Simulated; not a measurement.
# GaBH₂ (triplet): PBE, BLYP, r2SCAN, B97M-V, PBE0, B3LYP, wB97M-V over vertical spin and charge gaps, def2-QZVPP

Aim: run GaBH₂ (triplet) with these functionals over vertical spin and charge gaps, and hold them against the top wave-function level at the same points.

Program: an electronic-structure code, Gaussian basis. Level of theory: def2-QZVPP, all electrons in the functionals. These are calculated values, not measurements.

Plan: PBE, BLYP, r2SCAN, B97M-V, PBE0, B3LYP, wB97M-V, at charge 0, triplet; charge 0, singlet; charge 0, quintet; charge 1, doublet; charge 1, quartet (not every functional at every point).

10 further runs of the same task are left out: 1 that didn't finish, 9 set aside as unsound or not needed. Runs told in other sessions of the task aren't counted.

### 1 The system

The geometry is a PBE0/def2-TZVP stationary point (not a proven minimum). No spin-orbit coupling is included. The filled d shell of Ga may be among the frozen orbitals whatever the setting's name suggests.

4 atoms, charge 0, spin multiplicity 3.

Atoms are counted from 1 here; the program's logs count them from 0.

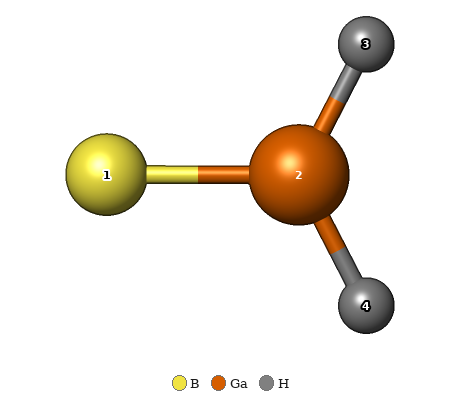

The structure; boron yellow, gallium orange, hydrogen grey; atoms are numbered from 1 in the order of the file.

Geometry (Å):

| atom | x (Å) | y (Å) | z (Å) |
| --- | --- | --- | --- |
| B1 | 0.00000 | 0.00000 | 1.78907 |
| Ga2 | 0.00000 | 0.00000 | -0.24954 |
| H3 | 0.00000 | 1.38931 | -0.96394 |
| H4 | 0.00000 | -1.38931 | -0.96394 |

No dispersion term is added; B97M-V, wB97M-V hold VV10 nonlocal correlation. B3LYP takes the VWN-RPA correlation.

The geometry shown and the zero of energy belong to the point charge 0, triplet. The yardstick, RCCSD(T), and other wave-function levels (R restricted, U unrestricted, valence and pair active spaces) come from earlier runs.

### 2 PBE, charge 0, triplet

in.yaml

```yaml
crystal:
  periodic: [false, false, false]
  atoms:
    - {symbol: B, position_ang: [0.000000, 0.000000, 1.789068]}
    - {symbol: Ga, position_ang: [0.000000, 0.000000, -0.249536]}
    - {symbol: H, position_ang: [0.000000, 1.389305, -0.963938]}
    - {symbol: H, position_ang: [0.000000, -1.389305, -0.963938]}
basis:
  gaussian: {orbitals: "def2-QZVPP.json"}
magnetization: {spin_polarized: true, initial_magnetization: 2}
hamiltonian: {xc: {name: PBE}}
output: {orbitals: {seedname: orbitals}}
```

Run with:

```console
$ dft run in.yaml --threads 1 --pin off --events-out ev --progress --plain --max-ram 2393MiB
```

What it wrote (excerpt; [...] marks lines left out):

```text
Functional definition: PBE
  name "PBE"
  cite "Perdew, Burke & Ernzerhof, Phys. Rev. Lett. 77, 3865 (1996) doi:10.1103/PhysRevLett.77.3865"
  parent pbe
[...]
834 factors; their error is unknown
[...]
mean field -53074.15026405 eV, -1950.4390472527 hartree, gradient 2.9e-5 eV, S^2 2.003105; 5 other end points of the search recorded, 0 dependent functions left out
reference -53074.15031434 eV, -1950.4390491007 hartree; 20, 18 occupied and 186, 188 virtual orbitals, 834 factors
Total energy: -53074.15031434 eV, -1950.4390491007 hartree
```

It took 14 s on 1 thread of Arm Neoverse V1, shared host; peak memory 0.4 GiB.

From the report: ⟨S²⟩ of the determinant 2.003 (pure triplet: 2.00).

### 3 PBE, charge 0, singlet

Changes to in.yaml since step 2:

```diff
@@ -9,3 +9,3 @@
   gaussian: {orbitals: "def2-QZVPP.json"}
-magnetization: {spin_polarized: true, initial_magnetization: 2}
+magnetization: {spin_polarized: true, initial_magnetization: 0}
 hamiltonian: {xc: {name: PBE}}
```

The command is unchanged.

What it wrote (excerpt; [...] marks lines left out):

```text
Functional definition: PBE
  name "PBE"
  cite "Perdew, Burke & Ernzerhof, Phys. Rev. Lett. 77, 3865 (1996) doi:10.1103/PhysRevLett.77.3865"
  parent pbe
[...]
834 factors; their error is unknown
[...]
mean field -53073.99455056 eV, -1950.4333248876 hartree, gradient 2.3e-6 eV, S^2 0.907781; 18 other end points of the search recorded, 0 dependent functions left out
reference -53073.99459751 eV, -1950.4333266130 hartree; 19, 19 occupied and 187, 187 virtual orbitals, 834 factors
Total energy: -53073.99459751 eV, -1950.4333266130 hartree
```

It took 62 s on 1 thread of Arm Neoverse V1, shared host; peak memory 0.48 GiB.

From the report: ⟨S²⟩ of the determinant 0.908 (pure singlet: 0.00). The determinant of PBE (⟨S²⟩ 0.91) is far from a pure spin state, so its energy mixes those of several spin states; that is harmless only where they are near-degenerate.

From charge 0, triplet: +0.156 eV.

### 4 PBE, charge 0, quintet

Changes to in.yaml since step 3:

```diff
@@ -9,3 +9,3 @@
   gaussian: {orbitals: "def2-QZVPP.json"}
-magnetization: {spin_polarized: true, initial_magnetization: 0}
+magnetization: {spin_polarized: true, initial_magnetization: 4}
 hamiltonian: {xc: {name: PBE}}
```

Launched as before.

What it wrote (excerpt; [...] marks lines left out):

```text
Functional definition: PBE
  name "PBE"
  cite "Perdew, Burke & Ernzerhof, Phys. Rev. Lett. 77, 3865 (1996) doi:10.1103/PhysRevLett.77.3865"
  parent pbe
[...]
834 factors; their error is unknown
[...]
mean field -53070.36279673 eV, -1950.2998603959 hartree, gradient 6.2e-5 eV, S^2 6.002794; 4 other end points of the search recorded, 0 dependent functions left out
reference -53070.36284806 eV, -1950.2998622821 hartree; 21, 17 occupied and 185, 189 virtual orbitals, 834 factors
Total energy: -53070.36284806 eV, -1950.2998622821 hartree
```

It took 16 s on 1 thread of Arm Neoverse V1, shared host; peak memory 0.4 GiB.

From the report: ⟨S²⟩ of the determinant 6.003 (pure quintet: 6.00).

From charge 0, triplet: +3.787 eV.

### 5 PBE, charge 1, doublet

Changes to in.yaml since step 4:

```diff
@@ -9,3 +9,4 @@
   gaussian: {orbitals: "def2-QZVPP.json"}
-magnetization: {spin_polarized: true, initial_magnetization: 4}
+total_charge: 1
+magnetization: {spin_polarized: true, initial_magnetization: 1}
 hamiltonian: {xc: {name: PBE}}
```

The command is unchanged.

What it wrote (excerpt; [...] marks lines left out):

```text
Functional definition: PBE
  name "PBE"
  cite "Perdew, Burke & Ernzerhof, Phys. Rev. Lett. 77, 3865 (1996) doi:10.1103/PhysRevLett.77.3865"
  parent pbe
[...]
834 factors; their error is unknown
[...]
mean field -53065.84711334 eV, -1950.1339120921 hartree, gradient 5.3e-5 eV, S^2 0.752768; 4 other end points of the search recorded, 0 dependent functions left out
reference -53065.84715990 eV, -1950.1339138033 hartree; 19, 18 occupied and 187, 188 virtual orbitals, 834 factors
Total energy: -53065.84715990 eV, -1950.1339138033 hartree
```

Run time: 13 s. Hardware: 1 thread of Arm Neoverse V1, shared host; peak memory 0.4 GiB.

From the report: ⟨S²⟩ of the determinant 0.753 (pure doublet: 0.75).

From charge 0, triplet: +8.303 eV.

### 6 BLYP, charge 0, triplet

Changes to in.yaml since step 5:

```diff
@@ -9,5 +9,3 @@
   gaussian: {orbitals: "def2-QZVPP.json"}
-total_charge: 1
-magnetization: {spin_polarized: true, initial_magnetization: 1}
-hamiltonian: {xc: {name: PBE}}
-output: {orbitals: {seedname: orbitals}}
+magnetization: {spin_polarized: true, initial_magnetization: 2}
+hamiltonian: {xc: {name: BLYP}}
```

Launched as before.

What it wrote (excerpt; [...] marks lines left out):

```text
Functional definition: BLYP
  name "BLYP"
  cite "Becke, Phys. Rev. A 38, 3098 (1988) doi:10.1103/PhysRevA.38.3098"
  cite "Lee, Yang & Parr, Phys. Rev. B 37, 785 (1988) doi:10.1103/PhysRevB.37.785"
[...]
834 factors; their error is unknown
[...]
mean field -53084.96403785 eV, -1950.8364461099 hartree, gradient 1.9e-5 eV, S^2 2.002495; 5 other end points of the search recorded, 0 dependent functions left out
reference -53084.96434899 eV, -1950.8364575441 hartree; 20, 18 occupied and 186, 188 virtual orbitals, 834 factors
Total energy: -53084.96434899 eV, -1950.8364575441 hartree
```

Run time: 14 s. Hardware: 1 thread of Arm Neoverse V1, shared host; peak memory 0.39 GiB.

From the report: ⟨S²⟩ of the determinant 2.002 (pure triplet: 2.00).

### 7 BLYP, charge 0, singlet

Changes to in.yaml since step 6:

```diff
@@ -9,3 +9,3 @@
   gaussian: {orbitals: "def2-QZVPP.json"}
-magnetization: {spin_polarized: true, initial_magnetization: 2}
+magnetization: {spin_polarized: true, initial_magnetization: 0}
 hamiltonian: {xc: {name: BLYP}}
```

Same command.

What it wrote (excerpt; [...] marks lines left out):

```text
Functional definition: BLYP
  name "BLYP"
  cite "Becke, Phys. Rev. A 38, 3098 (1988) doi:10.1103/PhysRevA.38.3098"
  cite "Lee, Yang & Parr, Phys. Rev. B 37, 785 (1988) doi:10.1103/PhysRevB.37.785"
[...]
834 factors; their error is unknown
[...]
mean field -53084.88644265 eV, -1950.8335945390 hartree, gradient 6.2e-6 eV, S^2 0.877593; 18 other end points of the search recorded, 0 dependent functions left out
reference -53084.88675241 eV, -1950.8336059225 hartree; 19, 19 occupied and 187, 187 virtual orbitals, 834 factors
Total energy: -53084.88675241 eV, -1950.8336059225 hartree
```

It took 65 s on 1 thread of Arm Neoverse V1, shared host; peak memory 0.47 GiB.

From the report: ⟨S²⟩ of the determinant 0.878 (pure singlet: 0.00). The determinant of BLYP (⟨S²⟩ 0.88) is far from a pure spin state, so its energy mixes those of several spin states; that is harmless only where they are near-degenerate.

From charge 0, triplet: +0.078 eV.

### 8 BLYP, charge 0, quintet

Changes to in.yaml since step 7:

```diff
@@ -9,3 +9,3 @@
   gaussian: {orbitals: "def2-QZVPP.json"}
-magnetization: {spin_polarized: true, initial_magnetization: 0}
+magnetization: {spin_polarized: true, initial_magnetization: 4}
 hamiltonian: {xc: {name: BLYP}}
```

Same command.

What it wrote (excerpt; [...] marks lines left out):

```text
Functional definition: BLYP
  name "BLYP"
  cite "Becke, Phys. Rev. A 38, 3098 (1988) doi:10.1103/PhysRevA.38.3098"
  cite "Lee, Yang & Parr, Phys. Rev. B 37, 785 (1988) doi:10.1103/PhysRevB.37.785"
[...]
834 factors; their error is unknown
[...]
mean field -53080.82766234 eV, -1950.6844371137 hartree, gradient 3.2e-5 eV, S^2 6.003101; 4 other end points of the search recorded, 0 dependent functions left out
reference -53080.82797564 eV, -1950.6844486275 hartree; 21, 17 occupied and 185, 189 virtual orbitals, 834 factors
Total energy: -53080.82797564 eV, -1950.6844486275 hartree
```

Wall time 18 s (1 thread of Arm Neoverse V1, shared host); peak memory 0.4 GiB.

From the report: ⟨S²⟩ of the determinant 6.003 (pure quintet: 6.00).

From charge 0, triplet: +4.136 eV.

### 9 BLYP, charge 1, doublet

Changes to in.yaml since step 8:

```diff
@@ -9,3 +9,4 @@
   gaussian: {orbitals: "def2-QZVPP.json"}
-magnetization: {spin_polarized: true, initial_magnetization: 4}
+total_charge: 1
+magnetization: {spin_polarized: true, initial_magnetization: 1}
 hamiltonian: {xc: {name: BLYP}}
```

Same command.

What it wrote (excerpt; [...] marks lines left out):

```text
Functional definition: BLYP
  name "BLYP"
  cite "Becke, Phys. Rev. A 38, 3098 (1988) doi:10.1103/PhysRevA.38.3098"
  cite "Lee, Yang & Parr, Phys. Rev. B 37, 785 (1988) doi:10.1103/PhysRevB.37.785"
[...]
834 factors; their error is unknown
[...]
mean field -53076.86636188 eV, -1950.5388620069 hartree, gradient 5.1e-5 eV, S^2 0.752265; 4 other end points of the search recorded, 0 dependent functions left out
reference -53076.86667612 eV, -1950.5388735551 hartree; 19, 18 occupied and 187, 188 virtual orbitals, 834 factors
Total energy: -53076.86667612 eV, -1950.5388735551 hartree
```

Wall time 16 s (1 thread of Arm Neoverse V1, shared host); peak memory 0.4 GiB.

From the report: ⟨S²⟩ of the determinant 0.752 (pure doublet: 0.75).

From charge 0, triplet: +8.098 eV.

### 10 r2SCAN, charge 0, triplet

Changes to in.yaml since step 9:

```diff
@@ -9,4 +9,3 @@
   gaussian: {orbitals: "def2-QZVPP.json"}
-total_charge: 1
-magnetization: {spin_polarized: true, initial_magnetization: 1}
-hamiltonian: {xc: {name: BLYP}}
+magnetization: {spin_polarized: true, initial_magnetization: 2}
+hamiltonian: {xc: {name: r2SCAN}}
```

Same command.

What it wrote (excerpt; [...] marks lines left out):

```text
Functional definition: r2SCAN
  name "r2SCAN"
  cite "Furness, Kaplan, Ning, Perdew & Sun, J. Phys. Chem. Lett. 11, 8208 (2020) doi:10.1021/acs.jpclett.0c02405"
  cite "Furness, Kaplan, Ning, Perdew & Sun, J. Phys. Chem. Lett. 11, 9248 (2020) doi:10.1021/acs.jpclett.0c03077"
  parent r2scan
[...]
834 factors; their error is unknown
[...]
mean field -53082.65863961 eV, -1950.7517242872 hartree, gradient 4.4e-5 eV, S^2 2.005736; 4 other end points of the search recorded, 0 dependent functions left out
reference -53082.65866179 eV, -1950.7517251026 hartree; 20, 18 occupied and 186, 188 virtual orbitals, 834 factors
Total energy: -53082.65866179 eV, -1950.7517251026 hartree
```

Run time: 28 s. Hardware: 1 thread of Arm Neoverse V1, shared host; peak memory 0.44 GiB.

From the report: ⟨S²⟩ of the determinant 2.006 (pure triplet: 2.00).

### 11 r2SCAN, charge 0, singlet

Changes to in.yaml since step 10:

```diff
@@ -9,3 +9,3 @@
   gaussian: {orbitals: "def2-QZVPP.json"}
-magnetization: {spin_polarized: true, initial_magnetization: 2}
+magnetization: {spin_polarized: true, initial_magnetization: 0}
 hamiltonian: {xc: {name: r2SCAN}}
```

Launched as before.

What it wrote (excerpt; [...] marks lines left out):

```text
Functional definition: r2SCAN
  name "r2SCAN"
  cite "Furness, Kaplan, Ning, Perdew & Sun, J. Phys. Chem. Lett. 11, 8208 (2020) doi:10.1021/acs.jpclett.0c02405"
  cite "Furness, Kaplan, Ning, Perdew & Sun, J. Phys. Chem. Lett. 11, 9248 (2020) doi:10.1021/acs.jpclett.0c03077"
  parent r2scan
[...]
834 factors; their error is unknown
[...]
mean field -53082.44262243 eV, -1950.7437858025 hartree, gradient 3.7e-6 eV, S^2 0.944071; 15 other end points of the search recorded, 0 dependent functions left out
reference -53082.44264391 eV, -1950.7437865918 hartree; 19, 19 occupied and 187, 187 virtual orbitals, 834 factors
Total energy: -53082.44264391 eV, -1950.7437865918 hartree
```

Run time: 2.6 min. Hardware: 1 thread of Arm Neoverse V1, shared host; peak memory 0.59 GiB.

From the report: ⟨S²⟩ of the determinant 0.944 (pure singlet: 0.00). The determinant of r2SCAN (⟨S²⟩ 0.94) is far from a pure spin state, so its energy mixes those of several spin states; that is harmless only where they are near-degenerate.

From charge 0, triplet: +0.216 eV.

### 12 r2SCAN, charge 0, quintet

Changes to in.yaml since step 11:

```diff
@@ -9,3 +9,3 @@
   gaussian: {orbitals: "def2-QZVPP.json"}
-magnetization: {spin_polarized: true, initial_magnetization: 0}
+magnetization: {spin_polarized: true, initial_magnetization: 4}
 hamiltonian: {xc: {name: r2SCAN}}
```

Same command.

What it wrote (excerpt; [...] marks lines left out):

```text
Functional definition: r2SCAN
  name "r2SCAN"
  cite "Furness, Kaplan, Ning, Perdew & Sun, J. Phys. Chem. Lett. 11, 8208 (2020) doi:10.1021/acs.jpclett.0c02405"
  cite "Furness, Kaplan, Ning, Perdew & Sun, J. Phys. Chem. Lett. 11, 9248 (2020) doi:10.1021/acs.jpclett.0c03077"
  parent r2scan
[...]
834 factors; their error is unknown
[...]
mean field -53079.05340363 eV, -1950.6192343088 hartree, gradient 1.6e-5 eV, S^2 6.006649; 4 other end points of the search recorded, 0 dependent functions left out
reference -53079.05342564 eV, -1950.6192351178 hartree; 21, 17 occupied and 185, 189 virtual orbitals, 834 factors
Total energy: -53079.05342564 eV, -1950.6192351178 hartree
```

Run time: 37 s. Hardware: 1 thread of Arm Neoverse V1, shared host; peak memory 0.44 GiB.

From the report: ⟨S²⟩ of the determinant 6.007 (pure quintet: 6.00).

From charge 0, triplet: +3.605 eV.

### 13 r2SCAN, charge 1, doublet

Changes to in.yaml since step 12:

```diff
@@ -9,3 +9,4 @@
   gaussian: {orbitals: "def2-QZVPP.json"}
-magnetization: {spin_polarized: true, initial_magnetization: 4}
+total_charge: 1
+magnetization: {spin_polarized: true, initial_magnetization: 1}
 hamiltonian: {xc: {name: r2SCAN}}
```

Same command.

What it wrote (excerpt; [...] marks lines left out):

```text
Functional definition: r2SCAN
  name "r2SCAN"
  cite "Furness, Kaplan, Ning, Perdew & Sun, J. Phys. Chem. Lett. 11, 8208 (2020) doi:10.1021/acs.jpclett.0c02405"
  cite "Furness, Kaplan, Ning, Perdew & Sun, J. Phys. Chem. Lett. 11, 9248 (2020) doi:10.1021/acs.jpclett.0c03077"
  parent r2scan
[...]
834 factors; their error is unknown
[...]
mean field -53074.22945235 eV, -1950.4419573689 hartree, gradient 1.3e-5 eV, S^2 0.755530; 4 other end points of the search recorded, 0 dependent functions left out
reference -53074.22946941 eV, -1950.4419579959 hartree; 19, 18 occupied and 187, 188 virtual orbitals, 834 factors
Total energy: -53074.22946941 eV, -1950.4419579959 hartree
```

Run time: 31 s. Hardware: 1 thread of Arm Neoverse V1, shared host; peak memory 0.44 GiB.

From the report: ⟨S²⟩ of the determinant 0.756 (pure doublet: 0.75).

From charge 0, triplet: +8.429 eV.

### 14 B97M-V, charge 0, triplet

Changes to in.yaml since step 13:

```diff
@@ -9,4 +9,3 @@
   gaussian: {orbitals: "def2-QZVPP.json"}
-total_charge: 1
-magnetization: {spin_polarized: true, initial_magnetization: 1}
-hamiltonian: {xc: {name: r2SCAN}}
+magnetization: {spin_polarized: true, initial_magnetization: 2}
+hamiltonian: {xc: {name: B97M-V}}
```

Launched as before.

What it wrote (excerpt; [...] marks lines left out):

```text
Functional definition: B97M-V
  name "B97M-V"
  cite "Mardirossian & Head-Gordon, J. Chem. Phys. 142, 074111 (2015) doi:10.1063/1.4907719"
  cite "Becke, J. Chem. Phys. 107, 8554 (1997) doi:10.1063/1.475007"
  cite "Vydrov & Van Voorhis, J. Chem. Phys. 133, 244103 (2010) doi:10.1063/1.3521275"
  # Of w^i u^j: cxij and so on, Table III.
[...]
  gx(w, u) = cx00 + cx01*u + cx02*u^2 + (cx10 + cx11*u)*w
[...]
  gos(w, u) = cos00 + cos01*u + cos03*u^3 + cos10*w + cos32*w^3*u^2
[...]
      + integral(e_c_pw_mod_opposite_spin*gos(b97_w_opposite, b97_u_opposite)) + vv10(b, c)
834 factors; their error is unknown
[...]
mean field -53073.69091975 eV, -1950.4221666610 hartree, gradient 3.4e-5 eV, S^2 2.004327; 4 other end points of the search recorded, 0 dependent functions left out
reference -53073.69099172 eV, -1950.4221693061 hartree; 20, 18 occupied and 186, 188 virtual orbitals, 834 factors
Total energy: -53073.69099172 eV, -1950.4221693061 hartree
```

It took 44 s on 1 thread of Arm Neoverse V1, shared host; peak memory 0.51 GiB.

From the report: ⟨S²⟩ of the determinant 2.004 (pure triplet: 2.00).

### 15 B97M-V, charge 0, singlet

Changes to in.yaml since step 14:

```diff
@@ -9,3 +9,3 @@
   gaussian: {orbitals: "def2-QZVPP.json"}
-magnetization: {spin_polarized: true, initial_magnetization: 2}
+magnetization: {spin_polarized: true, initial_magnetization: 0}
 hamiltonian: {xc: {name: B97M-V}}
```

Same command.

What it wrote (excerpt; [...] marks lines left out):

```text
Functional definition: B97M-V
  name "B97M-V"
  cite "Mardirossian & Head-Gordon, J. Chem. Phys. 142, 074111 (2015) doi:10.1063/1.4907719"
  cite "Becke, J. Chem. Phys. 107, 8554 (1997) doi:10.1063/1.475007"
  cite "Vydrov & Van Voorhis, J. Chem. Phys. 133, 244103 (2010) doi:10.1063/1.3521275"
  # Of w^i u^j: cxij and so on, Table III.
[...]
  gx(w, u) = cx00 + cx01*u + cx02*u^2 + (cx10 + cx11*u)*w
[...]
  gos(w, u) = cos00 + cos01*u + cos03*u^3 + cos10*w + cos32*w^3*u^2
[...]
      + integral(e_c_pw_mod_opposite_spin*gos(b97_w_opposite, b97_u_opposite)) + vv10(b, c)
834 factors; their error is unknown
[...]
mean field -53073.40632938 eV, -1950.4117081578 hartree, gradient 1.3e-5 eV, S^2 0.810936; 18 other end points of the search recorded, 0 dependent functions left out
reference -53073.40639768 eV, -1950.4117106677 hartree; 19, 19 occupied and 187, 187 virtual orbitals, 834 factors
Total energy: -53073.40639768 eV, -1950.4117106677 hartree
```

Run time: 3.4 min. Hardware: 1 thread of Arm Neoverse V1, shared host; peak memory 0.61 GiB.

From the report: ⟨S²⟩ of the determinant 0.811 (pure singlet: 0.00). The determinant of B97M-V (⟨S²⟩ 0.81) is far from a pure spin state, so its energy mixes those of several spin states; that is harmless only where they are near-degenerate.

From charge 0, triplet: +0.285 eV.

### 16 B97M-V, charge 0, quintet

Changes to in.yaml since step 15:

```diff
@@ -9,3 +9,3 @@
   gaussian: {orbitals: "def2-QZVPP.json"}
-magnetization: {spin_polarized: true, initial_magnetization: 0}
+magnetization: {spin_polarized: true, initial_magnetization: 4}
 hamiltonian: {xc: {name: B97M-V}}
```

Same command.

What it wrote (excerpt; [...] marks lines left out):

```text
Functional definition: B97M-V
  name "B97M-V"
  cite "Mardirossian & Head-Gordon, J. Chem. Phys. 142, 074111 (2015) doi:10.1063/1.4907719"
  cite "Becke, J. Chem. Phys. 107, 8554 (1997) doi:10.1063/1.475007"
  cite "Vydrov & Van Voorhis, J. Chem. Phys. 133, 244103 (2010) doi:10.1063/1.3521275"
  # Of w^i u^j: cxij and so on, Table III.
[...]
  gx(w, u) = cx00 + cx01*u + cx02*u^2 + (cx10 + cx11*u)*w
[...]
  gos(w, u) = cos00 + cos01*u + cos03*u^3 + cos10*w + cos32*w^3*u^2
[...]
      + integral(e_c_pw_mod_opposite_spin*gos(b97_w_opposite, b97_u_opposite)) + vv10(b, c)
834 factors; their error is unknown
[...]
mean field -53069.60232198 eV, -1950.2719134644 hartree, gradient 2.6e-5 eV, S^2 6.003378; 3 other end points of the search recorded, 0 dependent functions left out
reference -53069.60239339 eV, -1950.2719160885 hartree; 21, 17 occupied and 185, 189 virtual orbitals, 834 factors
Total energy: -53069.60239339 eV, -1950.2719160885 hartree
```

Wall time 56 s (1 thread of Arm Neoverse V1, shared host); peak memory 0.5 GiB.

From the report: ⟨S²⟩ of the determinant 6.003 (pure quintet: 6.00).

From charge 0, triplet: +4.089 eV.

### 17 B97M-V, charge 1, doublet

Changes to in.yaml since step 16:

```diff
@@ -9,3 +9,4 @@
   gaussian: {orbitals: "def2-QZVPP.json"}
-magnetization: {spin_polarized: true, initial_magnetization: 4}
+total_charge: 1
+magnetization: {spin_polarized: true, initial_magnetization: 1}
 hamiltonian: {xc: {name: B97M-V}}
```

Launched as before.

What it wrote (excerpt; [...] marks lines left out):

```text
Functional definition: B97M-V
  name "B97M-V"
  cite "Mardirossian & Head-Gordon, J. Chem. Phys. 142, 074111 (2015) doi:10.1063/1.4907719"
  cite "Becke, J. Chem. Phys. 107, 8554 (1997) doi:10.1063/1.475007"
  cite "Vydrov & Van Voorhis, J. Chem. Phys. 133, 244103 (2010) doi:10.1063/1.3521275"
  # Of w^i u^j: cxij and so on, Table III.
[...]
  gx(w, u) = cx00 + cx01*u + cx02*u^2 + (cx10 + cx11*u)*w
[...]
  gos(w, u) = cos00 + cos01*u + cos03*u^3 + cos10*w + cos32*w^3*u^2
[...]
      + integral(e_c_pw_mod_opposite_spin*gos(b97_w_opposite, b97_u_opposite)) + vv10(b, c)
834 factors; their error is unknown
[...]
mean field -53065.29191907 eV, -1950.1135090791 hartree, gradient 1.5e-5 eV, S^2 0.754179; 4 other end points of the search recorded, 0 dependent functions left out
reference -53065.29198609 eV, -1950.1135115419 hartree; 19, 18 occupied and 187, 188 virtual orbitals, 834 factors
Total energy: -53065.29198609 eV, -1950.1135115419 hartree
```

It took 48 s on 1 thread of Arm Neoverse V1, shared host; peak memory 0.5 GiB.

From the report: ⟨S²⟩ of the determinant 0.754 (pure doublet: 0.75).

From charge 0, triplet: +8.399 eV.

[end of part 1 of 2]
